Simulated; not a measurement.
# Self-trapping of an added hole in Cs2PdCl4 (P4/mmm), part 2 of 3

Aim: find out whether an added hole stays on one Cl atom in Cs2PdCl4 (P4/mmm) by distorting the lattice there, how its energy compares with the band edge, and how the answer depends on the level of theory. The model is a cell of 42 host atoms.

Plane-wave PAW DFT, HSE06 form with 0.35 exact exchange; relaxation of all atoms of a supercell at fixed charge in a uniform background; PAW set soft_1.

So far: Starting point; Relaxation with the hole, HSE06 (α = 0.35).

In doubt: the hybrid run may have settled on a false gap or state (step 2), so the values of those runs are not to be relied on; a hybrid run on one k-point (steps 2, 4), which bears on gaps, levels and energies.

### Step 2. Relaxation with the hole, HSE06 (α = 0.35) (continued)

Step by step:

```csv
step,energy less that of the first step (eV),largest force component (eV/Å)
1,0.0000,2.5685
2,-0.3151,0.4136
3,-0.4026,0.1433
4,-0.4182,0.3898
5,-0.4840,0.1409
6,-0.4975,0.0515
7,-0.4999,0.0219
```

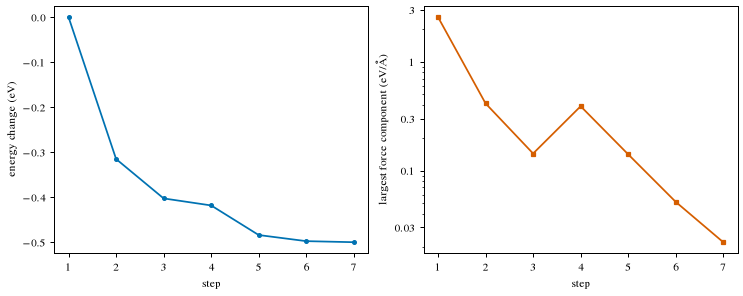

Energy and largest force along the relaxation.

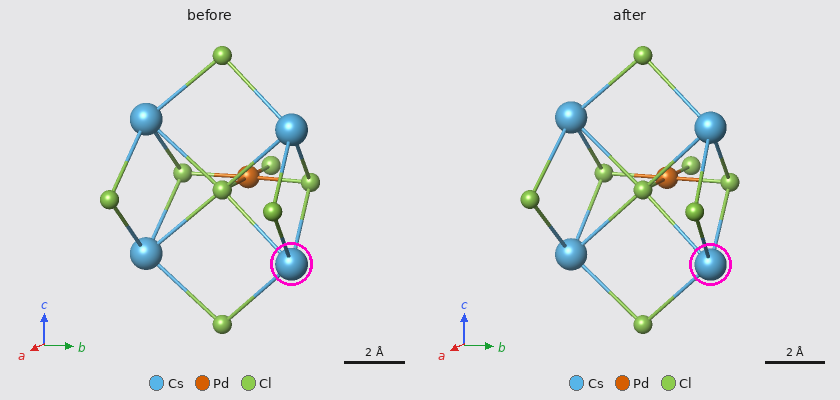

Before and after: the atoms that start within 5 Å of the centre. Cs16, which moves most, is ringed if it is among them.

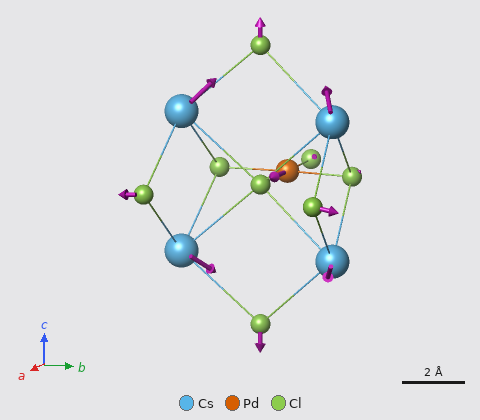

Displacements in the relaxation from the typed sites near the centre, exaggerated; the longest in the cell stands for 0.16 Å.

The atoms that moved most (Å, from the sites as typed, ahead of the random displacement):

```csv
atom,dx,dy,dz,length
Cs16,-0.041,-0.130,-0.083,0.160
Cs32,-0.130,-0.036,0.083,0.158
Cs18,-0.129,-0.038,-0.083,0.158
Cs30,-0.035,-0.128,0.084,0.157
Cs29,0.034,0.123,0.083,0.153
Cs17,0.123,0.037,-0.082,0.153
Cs15,0.036,0.123,-0.083,0.152
Cs31,0.122,0.031,0.084,0.151
```

The moves above count from the input, in which the atoms at the trial site were already displaced.

Neighbours of the ideal centre at the end:

```csv
atom,distance (Å)
Cl36,0.005
Pd34,2.302
Cl42,3.257
Cl40,3.258
Cs30,3.497
Cs32,3.499
Cs16,3.499
Cs18,3.500
```

Largest moments: 0.56 μB on Pd33, 0.14 μB on Cl41 and 0.14 μB on Cl39. The sizes of the moments in the atoms' spheres add to about 0.9 μB, shared by 2.2 atoms in effect, 97 % of it within 3.2 Å of the largest: the carrier is localised, 6.0 Å from the trial site.

### Step 3. The states that it is compared with

Its energy has a meaning only beside the cell without the carrier and the carrier left in the undistorted cell, under the same functional.

Times on 8 threads of Arm Neoverse V2, shared host:

```csv
charge,start,kind,largest moment on one atom (μB),time
0,ideal sites,relaxation,-,2.2 min
+1,the relaxed neutral cell,"single point, state in doubt",0.07,4.2 min
```

Distances from Pd33, which holds the largest moment, without and with the hole:

```csv
atom,without (Å),with (Å),change (Å)
Cl41,2.30,2.22,-0.08
Cl39,2.30,2.22,-0.08
Cl38,2.30,2.29,-0.01
Cl35,2.30,2.29,-0.01
```

Among the unlike neighbours of Pd33, the distance changes most, or as much as any, to Cl41, from 2.30 to 2.22 Å.

### Step 4. States in the gap, HSE06 (α = 0.35)

A single point on the relaxed atoms asks for the levels and how far each is spread.

File qp1_M1_trap.hyb/input.yaml:

```yaml
crystal:
  checkpoint: "../qp1_M1_trap.hrelax_smeared.run"
  host: checkpoint
total_charge: 1
basis:
  ecutwfc: 420
  xc_grid: 2
hamiltonian:
  xc: { preset: hse06, exx: 0.35 }
  pseudopotentials: { kind: paw, paw: { folder: soft_1 } }
kpoints:
  mp_grid: { grid: [1, 1, 1] }
magnetization:
  spin_polarized: true
  initial_magnetization: 1
  spin_locking: { lock_magnetization: hard }
scf:
  occupations: { method: fermi_dirac, width: 0.01 }
  max_iter: 80
output:
  forces: true
  charged_corrections:
    epsilon: [2.83, 2.83, 2.47]
    static_epsilon: [5.24, 5.24, 4.62]
    defect_position: [0.719469, 0.5, 0.666667]
  eigenvalues: true
  eigenstates: { localisation: true }
  populations: true
  efg: {}
  write_density: true
  write_potential: true
  volumetric_format: npy
checkpoint:
  read: "../qp1_M1_trap.hrelax_smeared.run"
  write: "../qp1_M1_trap.hyb.run"
  compress: false
  write_wavefunctions: true
  write_every: 100000
```

Run with:

```console
dft run input.yaml --threads 8 --pin off --max-ram 17899MiB --backend cpu --events-out ev --progress --plain --runs-dir out
```

Numbers of over 12 decimals in the logs are rounded to 6 here.

What it wrote:

```text
[...]
crystal.checkpoint: the structure is that of <dir>, a `relax` run, at its step 7: its result, under {"exchange":"pbe","correlation":"pbe","exx":{"coeff":0.35,"omega":0.207870}} at a charge of 1 e; 42 atoms read, 1 with a starting moment; [...]
[...]
Pd, Cs: output.efg is read without spin–orbit coupling, which moves field gradients at and beside such atoms by some per cent and up to a factor of two; PAW files take it under magnetization.noncollinear and magnetization.spin_orbit
[...]
Crystal: 42 atoms, lattice volume = 1512.973 Å³
Basis set: ecut = 420 eV, 29571 PW (Γ), exchange–correlation on 144×144×192 points (8 copies of the dense FFT grid, shifted against one another)
Bands: 234, of which v1, the nominal top of the filled ones, is band 192 counted from 1 (191 counted from 0)
Symmetry: 1 space group operations
[...]
k-points: 1
[...]
Stability of the state it starts from, as read at its close in the collinear treatment: not read, because the functional holds exact exchange (a hybrid, or Hartree-Fock), whose exchange loop this test does not read (fock_operator); its run was given moments
[...]
Frozen-core exchange: fock
[...]
SCF iter   2: F=-135988.705710 eV  HF=-135988.705710 eV  |F-HF|=5.82e-11  |Δ(HF+E_count)|=    0.00e0  Δρ=1.72e-7 (↑4.11e-8 ↓1.72e-7)  dr2=1.95e-10  dr2_m=1.16e-10  M=1.000 μB ∫|m|=1.173 μB  ethr=8.63e-12 (applied; sched 1.00e-12)  ⟨swp⟩=2.0  Hψ=851  notcnv=0
SCF 1 converged in 2 iterations: F = -135988.705710 eV  dr2 = 1.95e-10
[...]
atom  30  Cs V_zz =    -5.132174   η = 0.7917   by run symmetry: allowed
[...]
atom  32  Cs V_zz =    -5.117422   η = 0.7952   by run symmetry: allowed
[...]
atom  34  Pd V_zz =   -18.245262   η = 0.0117   by run symmetry: allowed
[...]
atom  36  Cl V_zz =   +17.649571   η = 0.1668   by run symmetry: allowed
[...]
atom  39  Cl V_zz =   -18.791940   η = 0.5796   by run symmetry: allowed
[...]
atom  40  Cl V_zz =   +17.629700   η = 0.1838   by run symmetry: allowed
[...]
atom  41  Cl V_zz =   -18.795348   η = 0.5791   by run symmetry: allowed
[...]
atom  42  Cl V_zz =   +17.630258   η = 0.1839   by run symmetry: allowed
[...]
F Makov-Payne    = n/a  (the rows are of the electrons' constant alone; dft place-levels tells what screens the charge)
[...]
--- Band table (eV) ---
[...]
--- Löwdin populations: 42 sites ---
  site symbol       q [e]    m [muB]
     0     Cs      8.1996    -0.0000
     1     Cs      8.1996    -0.0000
  [... 13 atoms left out ...]
    15     Cs      8.2017     0.0002
  [... 1 atom left out ...]
    17     Cs      8.2017     0.0002
  [... 11 atoms left out ...]
    29     Cs      8.2017     0.0003
  [... 1 atom left out ...]
    31     Cs      8.2017     0.0003
  [... 1 atom left out ...]
    33     Pd     16.8765    -0.0001
  [... 1 atom left out ...]
    35     Cl      7.5916    -0.0000
  [... 2 atoms left out ...]
    38     Cl      7.3850     0.2060
    39     Cl      7.5895     0.0001
    40     Cl      7.3849     0.2061
    41     Cl      7.5895     0.0001
  spilling = 0.005394 (of n_electrons = 383.000000)
[key lines of the parts left out:]
Magnetization: 1.0000 μB (192.0000 up, 191.0000 down)
Free energy (F): -135988.705710 eV
Fermi energy:    1.225788 (↑ 2.284134, ↓ 1.222811) eV
```

It took 2.1 min on 8 threads of Arm Neoverse V2, shared host; peak memory 3.5 GiB.

In the SCF lines HF is the Harris–Foulkes energy and dr2 the Hartree energy of the density residual, in eV; the loop may stop once dr2 is under the threshold and the program's other checks hold. Hψ counts applications of the Hamiltonian.

From eigenstates.tsv, first k-point; energies on the run's zero. The participation number counts the atoms that a state is spread over, of 42; bands count from 0.

```csv
spin,band,energy (eV),occupation,participation,largest share on,share
down,185,0.877,1.00,7.3,Pd19,0.21
down,186,0.878,1.00,8.0,Pd19,0.19
down,187,0.920,1.00,11.8,Pd20,0.14
down,188,0.922,1.00,11.9,Pd6,0.13
down,189,0.929,1.00,6.3,Pd6,0.24
down,190,0.940,1.00,7.3,Pd20,0.20
down,191,1.501,0.00,2.6,Pd33,0.55
down,192,3.899,0.00,4.1,Pd33,0.42
down,193,5.120,0.00,13.4,Pd19,0.15
down,194,5.143,0.00,12.8,Pd5,0.15
down,195,5.214,0.00,3.6,Pd34,0.47
up,186,0.863,1.00,7.8,Pd19,0.20
up,187,0.877,1.00,8.0,Pd19,0.19
up,188,0.905,1.00,11.9,Pd20,0.13
up,189,0.922,1.00,11.9,Pd6,0.13
up,190,0.924,1.00,6.8,Pd6,0.22
up,191,0.939,1.00,7.3,Pd20,0.20
up,192,3.626,0.00,4.3,Pd33,0.39
up,193,5.119,0.00,13.5,Pd19,0.15
up,194,5.142,0.00,12.8,Pd5,0.15
up,195,5.203,0.00,3.6,Pd34,0.48
up,196,5.696,0.00,11.1,Pd20,0.18
```

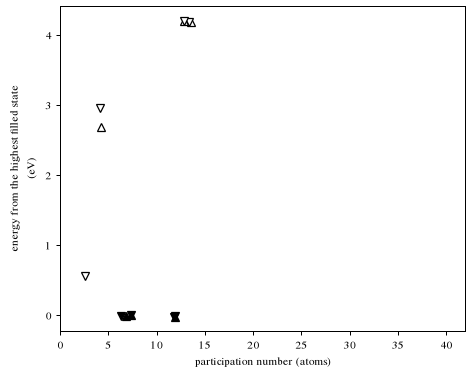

States next to the filling edge at the first k-point: energy against spread. Filled marks are occupied, open marks empty; triangles up and down are the spins.

Under HSE06 form with 0.35 exact exchange at the zone centre alone, the highest filled state is spin down, spread over 7 of 42 atoms, and the lowest empty one, 0.56 eV above it, is spin down, spread over 3 of 42 atoms.

Löwdin populations of the atoms near the centre, and their excess over far atoms of the same element, which can also hold differences between inequivalent host sites (the log counts sites from 0):

```csv
atom,distance from the centre (Å),electrons,excess
Cl36,0.00,7.592,0.009
Pd34,2.30,16.877,0.111
Cl42,3.26,7.590,0.007
Cl40,3.26,7.590,0.007
Cs30,3.50,8.202,0.001
Cs32,3.50,8.202,0.001
Cs16,3.50,8.202,0.001
Cs18,3.50,8.202,0.001
```

The largest moments in the atoms' spheres: Pd33 0.56, Cl41 0.14, Cl39 0.14, Cl38 -0.01, Cl35 -0.01, Pd19 0.00 μB.

Contact couplings A = (2/3) μ0 ge μB gN μN ρs / (2S h), for each element's most abundant magnetic isotope:

```csv
atom,isotope,distance from the centre (Å),contact spin density (e/Å³),A (MHz)
Pd33,105Pd,6.00,-1.68,51.1
Cl41,35Cl,4.21,0.162,10.5
Cl39,35Cl,4.20,0.162,10.5
Cl38,35Cl,5.27,0.0267,1.7
Cl35,35Cl,7.39,0.0266,1.7
Pd19,105Pd,7.49,-0.00957,0.3
Pd5,105Pd,7.49,-0.00878,0.3
Pd6,105Pd,5.23,-0.00704,0.2
Pd20,105Pd,5.24,-0.00693,0.2
Cl25,35Cl,6.10,0.00316,0.2
```

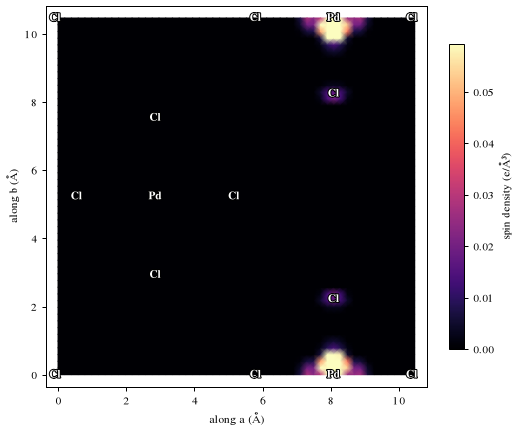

Spin density in the ab plane at fractional z = 0.667, through the centre, with atoms of Pd and Cl within 0.45 Å of it.

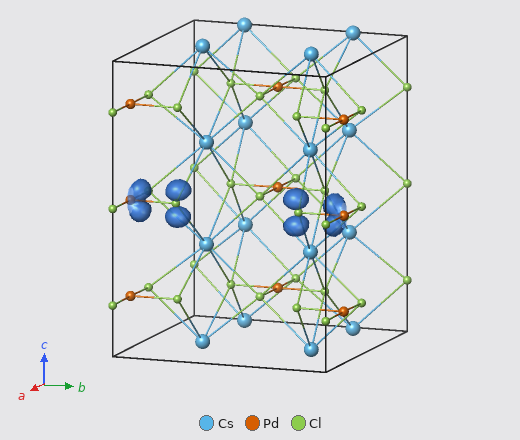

Surface of spin density = 0.038 e/Å³, which holds about 70 % of the integral of its size.

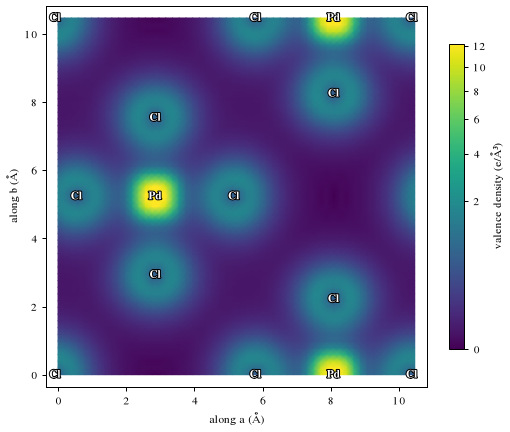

Valence density in the ab plane at fractional z = 0.667, through the centre, with atoms of Pd and Cl within 0.45 Å of it. It is the smooth field of the valence electrons, not physical close to the nuclei. The colour scale is stretched toward low values.

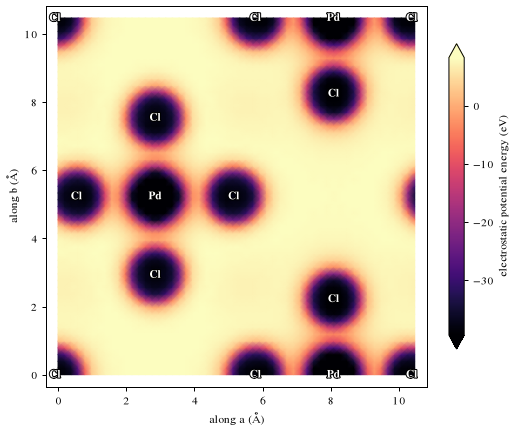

Electrostatic potential energy in the ab plane at fractional z = 0.667, through the centre, with atoms of Pd and Cl within 0.45 Å of it. With pseudopotentials it is smooth inside the atoms' cores, unlike the true potential.

Uncorrected and at zero smearing, the relaxed cell lies 0.24 eV below the carrier in the undistorted cell.

This is not yet the binding energy: the image correction is missing, and with exact exchange at one k-point the spread carrier of the reference is itself shifted by a finite-cell term.

### Step 5. Placing the level against the band edges

A charged cell interacts with its images and has another zero of potential than the host, so place-levels corrects and aligns it with a run of the defect-free crystal.

File levels.hyb.yaml:

```yaml
host:
  run: host.hyb.run
states: [qp1_M1_trap.hyb.run, q0_ideal.hyb.run]
geometry_from:
  qp1_M1_trap.hyb.run: qp1_M1_trap.hrelax_smeared.run
  q0_ideal.hyb.run: q0_ideal.hrelax.run
  host.hyb.run: host.hrelax.run
chemical_potentials: {}
```

Run with:

```console
dft place-levels levels.hyb.yaml -- --threads 8 --pin off --max-ram 17899MiB
```

What it wrote:

```text
[...]
(+1/0) 0.114 eV above the valence edge, 4.004 eV under the conduction edge
formation energy of charge +1: -0.114 eV with the Fermi level at the valence edge
formation energy of charge 0: +0.000 eV with the Fermi level at the valence edge
  edges by {"exchange":"pbe","correlation":"pbe","exx":{"coeff":0.35,"omega":0.207870}} of host.levels_from (<dir>), its mesh sampled to repeats of 10.47 Å (the valence edge -0.000 eV and the conduction edge -0.000 eV from those of the host's own [...]
  the defect's cells are sampled to repeats of 10.47 Å, like sampling
  charge +1: -135988.5308 eV with its correction of +0.175 eV, at epsilon [5.24, 5.24, 4.62], aligned at sites: -0.1645 eV, mean over 27 atomic sites at or beyond 5.23 Å from the host's site at [0.7201, 0.5000, 0.6667] by the defect at [0.7195, 0.5000, [...]
  charge +1: by its spins about the atoms it stands at 1.000 1.000 0.666, with an rms radius of about 1.9 Å (0.7 1.6 0.9 Å across the planes of the cell's vectors)
  charge 0: +0.000 eV for its dipole among its images, +0.000 omitted
  of the host: (host); stability_check_not_made; of the levels' run: a hybrid's levels can ripple along a path where its exchange mesh is coarse, and an extremum then takes the crest, of which none of its warnings tells: converge the edges in the exchange [...]
  of states[0] (qp1_M1_trap.hyb.run): its only k-point is the zone centre, where a defect's energies can be off by tenths of an eV or more: see "From the zone centre to a mesh" in the quickstart; [...]
  of states[1] (q0_ideal.hyb.run): its only k-point is the zone centre, where a defect's energies can be off by tenths of an eV or more: see "From the zone centre to a mesh" in the quickstart
Finding the band edges on the unit cell
Warning: the atoms were moved onto the symmetric positions of the space group found under crystal.symmetry.tolerance 1.0e-5 (fractional; [...]
[...]
scf.lower_state_search is light: the run mostly follows only what its SCF or, in some runs, a test of equal spin channels shows. [...]
[...]
Crystal: 14 atoms, lattice volume = 504.324 Å³
Basis set: ecut = 420 eV, 9827 PW (Γ), exchange–correlation on 144×144×64 points (8 copies of the dense FFT grid, shifted against one another)
Bands: 78, of which v1, the nominal top of the filled ones, is band 64 counted from 1 (63 counted from 0)
Symmetry: 32 space group operations
[...]
k-points: 2 of 3
[...]
SCF iter   1: F=—  HF=-45293.941315 eV  |F-HF|=—  |Δ(HF+E_count)|=         —  Δρ=6.22e-2  dr2=3.37e1  ethr=1.00e-1  ⟨swp⟩=8.5  Hψ=496  notcnv=0
[...]
SCF iter   6: F=-45285.209277 eV  HF=-45285.209302 eV  |F-HF|=2.51e-5  |Δ(HF+E_count)|=   1.56e-3  Δρ=1.87e-4  dr2=1.53e-4  ethr=3.07e-6  ⟨swp⟩=7.5  Hψ=512  notcnv=0  defer=3
SCF 1 stopped early in 6 iterations: F = -45285.209277 eV  dr2 = 1.53e-4
[...]
Crystal: 14 atoms, lattice volume = 504.324 Å³
Basis set: ecut = 420 eV, 9827 PW (Γ), exchange–correlation on 144×144×64 points (8 copies of the dense FFT grid, shifted against one another)
Bands: 78, of which v1, the nominal top of the filled ones, is band 64 counted from 1 (63 counted from 0)
Symmetry: 32 space group operations
[...]
k-points: 2 of 3
[...]
Frozen-core exchange: fock
SCF iter   1: F=—  HF=-45329.126927 eV  |F-HF|=—  |Δ(HF+E_count)|=         —  Δρ=5.87e-3  dr2=8.08e-2  ethr=1.20e-6  ⟨swp⟩=11.5  Hψ=895  notcnv=0
[...]
SCF iter   6: F=-45329.201445 eV  HF=-45329.201483 eV  |F-HF|=3.85e-5  |Δ(HF+E_count)|=   2.65e-4  Δρ=5.33e-5  dr2=1.22e-4  ethr=1.20e-7  ⟨swp⟩=3.5  Hψ=373  notcnv=0
SCF 2 stopped early in 6 iterations: F = -45329.201445 eV  dr2 = 1.22e-4
hybrid outer 1: dexx = +1.385e-1 eV, tail = 1.03e-3 eV
Crystal: 14 atoms, lattice volume = 504.324 Å³
Basis set: ecut = 420 eV, 9827 PW (Γ), exchange–correlation on 144×144×64 points (8 copies of the dense FFT grid, shifted against one another)
Bands: 78, of which v1, the nominal top of the filled ones, is band 64 counted from 1 (63 counted from 0)
Symmetry: 32 space group operations
[...]
k-points: 2 of 3
[...]
SCF iter   1: F=—  HF=-45329.201072 eV  |F-HF|=—  |Δ(HF+E_count)|=         —  Δρ=1.35e-4  dr2=4.41e-5  ethr=4.02e-6  ⟨swp⟩=4.0  Hψ=349  notcnv=0
[...]
SCF iter   5: F=-45329.201085 eV  HF=-45329.201085 eV  |F-HF|=4.81e-8  |Δ(HF+E_count)|=   7.52e-8  Δρ=2.75e-6  dr2=5.23e-8  ethr=2.47e-10  ⟨swp⟩=5.5  Hψ=354  notcnv=0  defer=1
SCF 3 converged in 5 iterations: F = -45329.201085 eV  dr2 = 5.23e-8
[...]
Crystal: 14 atoms, lattice volume = 504.324 Å³
Basis set: ecut = 420 eV, 9827 PW (Γ), exchange–correlation on 144×144×64 points (8 copies of the dense FFT grid, shifted against one another)
Bands: 78, of which v1, the nominal top of the filled ones, is band 64 counted from 1 (63 counted from 0)
Symmetry: 32 space group operations
[...]
k-points: 2 of 3
[...]
SCF iter   1: F=—  HF=-45329.201092 eV  |F-HF|=—  |Δ(HF+E_count)|=         —  Δρ=8.68e-6  dr2=1.99e-7  ethr=5.58e-9  ⟨swp⟩=8.0  Hψ=412  notcnv=0
SCF iter   2: F=-45329.201092 eV  HF=-45329.201092 eV  |F-HF|=5.89e-8  |Δ(HF+E_count)|=   3.36e-8  Δρ=4.98e-6  dr2=7.17e-8  ethr=1.40e-10  ⟨swp⟩=4.5  Hψ=364  notcnv=0  defer=1
SCF 4 converged in 2 iterations: F = -45329.201092 eV  dr2 = 7.17e-8
[...]
NSCF: frozen V_eff on 40 k-points
[...]
memory is short, so this pass, which follows the SCF, starts again with exact exchange from pair densities. Density-matrix convolution is usually faster. With the convolution it asks for 19.84 GiB, and it is held to 17.47 GiB of host memory. [...]
[...]
Stability not checked: this state was not tested for a lower state beside it, because the functional holds exact exchange (a hybrid, or Hartree-Fock), whose exchange loop this test does not read (fock_operator; see scf.lower_state_search)
Free energy (F): -45329.201092 eV
[...]
Internal energy: -45329.201092 eV  (E = F + TS)
E sigma→0 (E₀):  -45329.201092 eV
Fermi energy:    2.875647 eV
[...]
--- Band table (eV) ---
[...]
band table: 70 of 70 bands, residual norms ≤ 1.0e-3 eV; checked for missing levels (by a randomised test at every k-point, each value within 1.1e-4 eV of the level of its index if none is missing): settled at every k-point; [...]
[...]
Analysis tables were printed to stdout; those that stand in <dir> are files there too
```

Elapsed: 15 min, on 8 threads.

Counted from the neutral cell, this state lies 0.11 eV below a free hole at the valence top.

[end of part 2 of 3]

[Logs are printed without paths, hosts, clocks, repeated set-up lines and the standing remarks that a program may print on its own settings, such as how far it seeks lower states.]

[Hosts, paths, dates, database ids (printed as entryN), source tags and the programs' standing remarks are cut or masked in the printed files.]

[For some hosts the program warned that the k-mesh of the response run may be too coarse for force constants and the static dielectric constant; such warnings are not shown here.]
